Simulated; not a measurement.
**Geometry relaxation of BN**

- system: BN (4 atoms in the cell)
- method: DFT, r2SCAN, plane waves, PAW, no spin polarisation

The structure derives from a Materials Project entry.

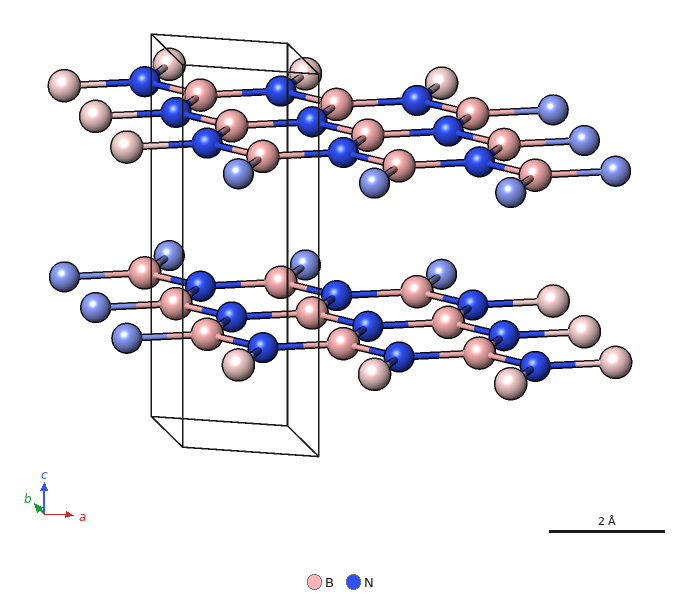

**Figure 1.** The structure as given in the input (ball-and-stick view of the cell of the calculation, repeated 3 × 3 × 1, seen slightly off an axis; neighbours outside the cell are drawn fainter). Near neighbours in the crystal (not all of them lie inside the picture): B has 3 N at 1.44 Å; N has 3 B at 1.44 Å.

**The input**
```yaml
crystal:
  lattice:
    - [2.5009322017, 0.0, 0.0]
    - [-1.2504661009, 2.1658708198, 0.0]
    - [0.0, 0.0, 6.8740551044]
  atoms:
    - { symbol: B, position: [0.3333333333, 0.6666666667, 0.25] }
    - { symbol: B, position: [0.6666666667, 0.3333333333, 0.75] }
    - { symbol: "N", position: [0.3333333333, 0.6666666667, 0.75] }
    - { symbol: "N", position: [0.6666666667, 0.3333333333, 0.25] }
basis:
  ecutwfc: 500
kpoints:
  mp_grid: { grid: [8, 8, 3] }
hamiltonian:
  xc: r2scan
scf:
  occupations: { method: fermi_dirac, width: 0.1 }
output:
  forces: true
  eigenvalues: true
  stress: true
relax:
  adjacent_minimum: "off"
  f_tol: 0.01
  max_steps: 80
  cell: { stress_tol: 0.05 }
```

Run on 1 thread of Intel Xeon (Granite Rapids), 32 GiB of memory available, shared host.

Command:
```bash
dft run input.yaml --threads 1 --pin off --max-ram 3072MiB --backend cpu --events-out ev --progress --plain --runs-dir out
```

**Output**
```
The last accepted step is kept in [file] (removed where the run ends without a failure and the disk answers)
Engine: dft, x86_64-unknown-linux-gnu
Pseudopotentials: kind: paw
Pseudopotential: B, paw, valence charge 3, recommended cutoff 500 eV (meta_gga), B.paw
Pseudopotential: N, paw, valence charge 5, recommended cutoff 500 eV (meta_gga), N.paw
Functional definition: r2SCAN
  parameter k0 = 0.174
  parameter k1 = 0.065
  parameter a1 = 4.9479
  exchange = r2scan_x(k0 = k0, k1 = k1, a1 = a1)
  correlation = r2scan_c
Crystal: 4 atoms, lattice volume = 37.235 Å³
Basis set: ecut = 500 eV, 979 PW (Γ), exchange–correlation on 80×80×216 points (64 copies of the dense FFT grid, shifted against one another)
Bands: 12, of which v1, the nominal top of the filled ones, is band 8 counted from 1 (7 counted from 0)
Symmetry: 24 space group operations
Space group: P63/mmc (ITA 194), of the structure as read, at distance tolerance 3.3e-5 Å
k-points: 20 of 192
Non-local potential: B, projectors of the file, l = 0: 2, l = 1: 2, l = 2: 1
Non-local potential: N, projectors of the file, l = 0: 2, l = 1: 2, l = 2: 1
PAW form: soft (Blöchl's): semilocal exchange-correlation on the pseudo side does not see the compensation charge
PAW frozen core: B, regenerated for the run's functional (the file was generated under x = pbe(κ = 0.804, μ = 0.2195149727645171), c = pbe(β = 0.06672455060314922))
PAW frozen core: N, regenerated for the run's functional (the file was generated under x = pbe(κ = 0.804, μ = 0.2195149727645171), c = pbe(β = 0.06672455060314922))
PAW one-centre angular grid: B, 302 points (default); XC on 160 Gauss nodes
PAW one-centre angular grid: N, 302 points (default); XC on 160 Gauss nodes
Initial density: superposition of atomic densities (neutral atoms: chi_scale 0, normalization atom), corrected by the library's trained network
Initial wavefunctions: pseudopotential atomic-orbital guess
Functional: x = r2scan, c = r2scan; τ floored in thin density (d = 2e-4 eV/Å³)
SCF iter   1: F=—  HF=-1088.118366 eV  |F-HF|=—  |Δ(HF+E_count)|=         —  Δρ=8.43e-3  dr2=1.92e-2  dr2_τ=6.92e-1  ethr=1.77e-3  ⟨swp⟩=6.4  Hψ=1488  notcnv=0
preconditioner: auto → none  [insulator: Δε(μ)=4.920 eV  Ē_g=16.789 eV  σ=0.100 eV  W_gap=1.00  n_scr=4 (ndim 8)  ℏωp=24.3 eV  f_vac=0.037  D(μ)=0.00/eV (n_scr^D=0)  ε∞_Penn≈3.1]
SCF iter   2: F=—  HF=-1088.249418 eV  |F-HF|=—  |Δ(HF+E_count)|=   1.31e-1  Δρ=5.05e-3  dr2=4.17e-3  dr2_τ=2.94e-4  ethr=1.20e-4  ⟨swp⟩=2.0  Hψ=640  notcnv=0
SCF iter   3: F=—  HF=-1088.249177 eV  |F-HF|=—  |Δ(HF+E_count)|=   2.40e-4  Δρ=8.72e-4  dr2=2.18e-4  dr2_τ=1.07e-4  ethr=2.61e-5  ⟨swp⟩=2.4  Hψ=409  notcnv=0
SCF iter   4: F=—  HF=-1088.249153 eV  |F-HF|=—  |Δ(HF+E_count)|=   2.45e-5  Δρ=2.89e-4  dr2=2.24e-5  dr2_τ=1.90e-6  ethr=1.36e-6  ⟨swp⟩=2.0  Hψ=383  notcnv=0
SCF iter   5: F=—  HF=-1088.249150 eV  |F-HF|=—  |Δ(HF+E_count)|=   2.73e-6  Δρ=1.05e-4  dr2=2.41e-6  dr2_τ=2.45e-7  ethr=1.40e-7  ⟨swp⟩=2.0  Hψ=391  notcnv=0
SCF iter   6: F=—  HF=-1088.249151 eV  |F-HF|=—  |Δ(HF+E_count)|=   7.01e-7  Δρ=4.17e-5  dr2=4.32e-7  dr2_τ=9.42e-9  ethr=1.51e-8  ⟨swp⟩=2.0  Hψ=357  notcnv=0
SCF iter   7: F=-1088.249151 eV  HF=-1088.249151 eV  |F-HF|=1.46e-10  |Δ(HF+E_count)|=   4.24e-8  Δρ=5.51e-6  dr2=5.77e-9  dr2_τ=3.79e-10  ethr=6.25e-10  ⟨swp⟩=5.8  Hψ=1154  notcnv=0
SCF 1 converged in 7 iterations: F = -1088.249151 eV  dr2 = 5.77e-9
  greatest PAW one-centre occupation: 0.805 electrons in one spin orbital (limit 2), on the N atom at site 3 (counted from 0), in its partial waves of l = 0
relax step   1: F+E_penalty+E_count = -1088.24915079 eV  Δ(F+E_penalty+E_count) = +0.000e0 eV  max|allowed force component| = 4.233e-16 eV/Å  Δτ_max = 0.0000 Å  P = +0.001 GPa  Ω = 37.235 Å³  (7 SCF iters, dr2 threshold 1.00e-7 eV, accepted)
Initial density: handed on by an earlier stage of this run
Initial wavefunctions: pseudopotential atomic-orbital guess (no wavefunctions were taken with the density)
iter 1 solved again at ethr=9.76e-9 eV; its pass at ethr=3.10e-3 eV (dr2=1.56e-6 eV) is discarded
SCF iter   1: F=—  HF=-1088.249151 eV  |F-HF|=—  |Δ(HF+E_count)|=         —  Δρ=5.60e-6  dr2=5.96e-9  dr2_τ=3.76e-10  ethr=9.76e-9  ⟨swp⟩=4.0  Hψ=2243  notcnv=0
preconditioner: auto → none  [insulator: Δε(μ)=4.898 eV  Ē_g=16.795 eV  σ=0.100 eV  W_gap=1.00  n_scr=4 (ndim 8)  ℏωp=24.3 eV  f_vac=0.031  D(μ)=0.00/eV (n_scr^D=0)  ε∞_Penn≈3.1]
SCF iter   2: F=—  HF=-1088.249151 eV  |F-HF|=—  |Δ(HF+E_count)|=   2.39e-8  Δρ=2.86e-6  dr2=9.52e-10  dr2_τ=1.46e-10  ethr=3.73e-11  ⟨swp⟩=2.1  Hψ=392  notcnv=0
SCF iter   3: F=—  HF=-1088.249151 eV  |F-HF|=—  |Δ(HF+E_count)|=  4.66e-10  Δρ=9.00e-7  dr2=1.99e-10  dr2_τ=3.71e-11  ethr=5.95e-12  ⟨swp⟩=2.9  Hψ=410  notcnv=0
SCF iter   4: F=-1088.249151 eV  HF=-1088.249151 eV  |F-HF|=1.59e-12  |Δ(HF+E_count)|=  2.02e-11  Δρ=9.48e-8  dr2=1.04e-12  dr2_τ=1.55e-13  ethr=1.00e-12  ⟨swp⟩=3.3  Hψ=1053  notcnv=0
SCF 2 converged in 4 iterations: F = -1088.249151 eV  dr2 = 1.04e-12
relax step   2: F+E_penalty+E_count = -1088.24915079 eV  Δ(F+E_penalty+E_count) = -9.591e-10 eV  max|allowed force component| = 4.811e-16 eV/Å  Δτ_max = 0.0000 Å  P = +0.001 GPa  Ω = 37.235 Å³  stress off target by 3.53e-2 GPa  SCF on the basis re-selected at this cell (its energy is not comparable with the rows above)  (4 SCF iters)
```

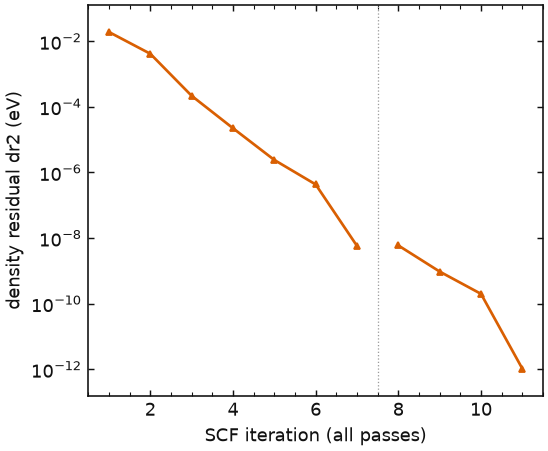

**Figure 2.** Convergence of the self-consistent field: density residual dr2 against the SCF iteration. The dotted lines part the SCF passes of the relaxation: geometry steps, rejected trials and re-solves on a re-selected basis. The passes take 7 and 4 iterations.

```
basis re-selected at this cell: Δ(F+E_penalty+E_count) = -9.591e-10 eV, ΔP = -0.000 GPa vs the last step (what re-selecting the basis moved, of the pressure what is left beyond the Pulay correction that the steps carried, after the strain that the cell walked since its last selection, with what the two solves' SCF thresholds leave and, on support functions, any second-order correction that the steps lacked; it is no measure of the basis error at this ecutwfc). This SCF's stress stands 3.53e-2 GPa from its target on what of the cell is left free (relax.cell.stress_tol is 5.00e-2 GPa) and its largest allowed force component is 4.81e-16 eV/Å (relax.f_tol is 1.00e-2 eV/Å): within both
SCF converged after 4 iterations
Free energy (F): -1088.249151 eV
Harris-Foulkes:  -1088.249151 eV  (|F-HF|=1.59e-12)
Internal energy: -1088.249151 eV  (E = F + TS)
E sigma→0 (E₀):  -1088.249151 eV
Fermi energy:    6.627990 eV
--- Per-component energies (eV) ---
  E_band       = -53.343506
  E_kinetic    = 367.305202
  E_local      = -728.422744  (includes V_loc(G=0)·N_el)
  E_nonlocal   = 114.139623
  E_hartree    = 239.321983
  E_xc         = -182.003298
  E_vxc        = -252.429150  (∫ρ·V_xc dr)
  E_paw        = -419.680521  (= ΣΔE_a)
  E_vpaw       = -47.053274  (= ΣTr[D̂ρ^β])
  E_aug_tail   = 0.000040  (compensation charges beyond the density's cutoff)
  E_vtau       = 14.472835  (kinetic-family band-sum trace: ∫τ·v_τ [+ j·A + Jᵃ·Aᵃ] dr)
  E_ewald      = -478.813423
  E_core_change = -0.096013  (= ΣΔE_core)
  E_smearing   = -0.000000  (= −TS)
  E_closure    = -0.000000  (closes the sum)
  Σ components = -1088.249151   (vs F -1088.249151, Δ=0.00e0)
--- Forces (eV/Å), atoms counted from 1 ---
  atom   1  B     -0.00000000     0.00000000    -0.00000000
  atom   2  B      0.00000000    -0.00000000     0.00000000
  atom   3  N     -0.00000000    -0.00000000     0.00000000
  atom   4  N      0.00000000     0.00000000    -0.00000000
  max |Σ_I F_I| component: 1.48e-16 eV/Å
--- Stress (GPa, compression-positive) ---
       -0.015949       0.000000       0.000000
        0.000000      -0.015949       0.000000
        0.000000       0.000000       0.035253
  P = ⅓ Tr σ = 0.0011 GPa (0.011 kbar)
--- Band table (eV; the first three rows and the last of 20) ---
  k-point 0: bands = ["-14.6438", "-14.4224", "-2.1222", "-0.2831", "2.7920", "2.7920", "2.8191", "2.8191", "9.5336", "14.7412", "16.5553", "16.5553"]
  k-point 1: bands = ["-14.5903", "-14.4797", "-1.7285", "-0.8245", "2.7988", "2.7988", "2.8123", "2.8123", "10.6643", "13.1068", "16.5798", "16.5798"]
  k-point 2: bands = ["-14.3277", "-14.1143", "-1.6867", "0.1140", "1.5400", "1.5617", "2.2223", "2.2558", "10.0832", "14.6113", "16.1643", "16.5169"]
  k-point 19: bands = ["-10.8857", "-10.8699", "-4.3767", "-4.3373", "-2.6866", "-2.6617", "3.8180", "4.0470", "9.4583", "9.6764", "16.4740", "17.5590"]
--- Relaxed structure (1 steps of the walk, 1 accepted, 1 SCFs on fresh bases) ---
  F+E_penalty+E_count = -1088.24915079 eV   max|allowed force component| = 4.811e-16 eV/Å   (the final SCF, on the basis selected at the relaxed cell)
  cell:  # Å, volume = 37.2347 Å³
    - [2.5009322016914854, 2.8867520298435016e-11, 0.0]
    - [-1.2504661008707427, 2.1658708197929397, 0.0]
    - [0.0, 0.0, 6.8740551044]
  atoms:
    - { symbol: B, position: [0.33333333333333337, 0.6666666666666666, 0.25000000000000006] }
    - { symbol: B, position: [0.6666666666666667, 0.33333333333333337, 0.7500000000000001] }
    - { symbol: N, position: [0.33333333333333337, 0.6666666666666666, 0.7500000000000001] }
    - { symbol: N, position: [0.6666666666666667, 0.33333333333333337, 0.25000000000000006] }
```

**Trajectory as extended XYZ (Å, eV, eV/Å), 2 frames, from step=1 to step=2**
```
4
Lattice="2.5009 0.0000 0.0000 -1.2505 2.1659 0.0000 0.0000 0.0000 6.8741" Properties=species:S:1:pos:R:3:forces:R:3 step=1 energy=-1088.24915 pressure_GPa=0.00
B     0.0000    1.4439    1.7185    0.0000   0.0000   0.0000
B     1.2505    0.7220    5.1555    0.0000   0.0000   0.0000
N     0.0000    1.4439    5.1555    0.0000   0.0000   0.0000
N     1.2505    0.7220    1.7185    0.0000   0.0000   0.0000
4
Lattice="2.5009 0.0000 0.0000 -1.2505 2.1659 0.0000 0.0000 0.0000 6.8741" Properties=species:S:1:pos:R:3:forces:R:3 step=2 energy=-1088.24915 pressure_GPa=0.00
B     0.0000    1.4439    1.7185    0.0000   0.0000   0.0000
B     1.2505    0.7220    5.1555    0.0000   0.0000   0.0000
N     0.0000    1.4439    5.1555    0.0000   0.0000   0.0000
N     1.2505    0.7220    1.7185    0.0000   0.0000   0.0000
```

**Results in brief**

| quantity | value |
| --- | --- |
| outcome | converged |
| space group (tolerance 0.01 Å) | P6₃/mmc (194) |
| electrons treated | 16 |
| free energy | −1088.2492 eV |
| Fermi energy | 6.628 eV |
| gap on the k-point mesh | 4.90 eV |
| pressure | 0.00 GPa |
| final volume | 37.23 Å³ |
| largest force (length of the vector) at the end | under 0.001 eV/Å |
| final cell | a = 2.501 Å, b = 2.501 Å, c = 6.874 Å, α = 90.00°, β = 90.00°, γ = 120.00° |
| wall time | 2.5 s |
| peak memory | 0.43 GiB |

**Remarks**

Settings chosen away from the usual ones: kpoints.mp_grid.grid set to [8, 8, 3] (from [12, 12, 4]); scf.occupations.method set to fermi_dirac (from gaussian); scf.occupations.width set to 0.1 (from 0.02). These settings are looser than, or depart from, a standard set-up, so the numbers are not reference values for this system.
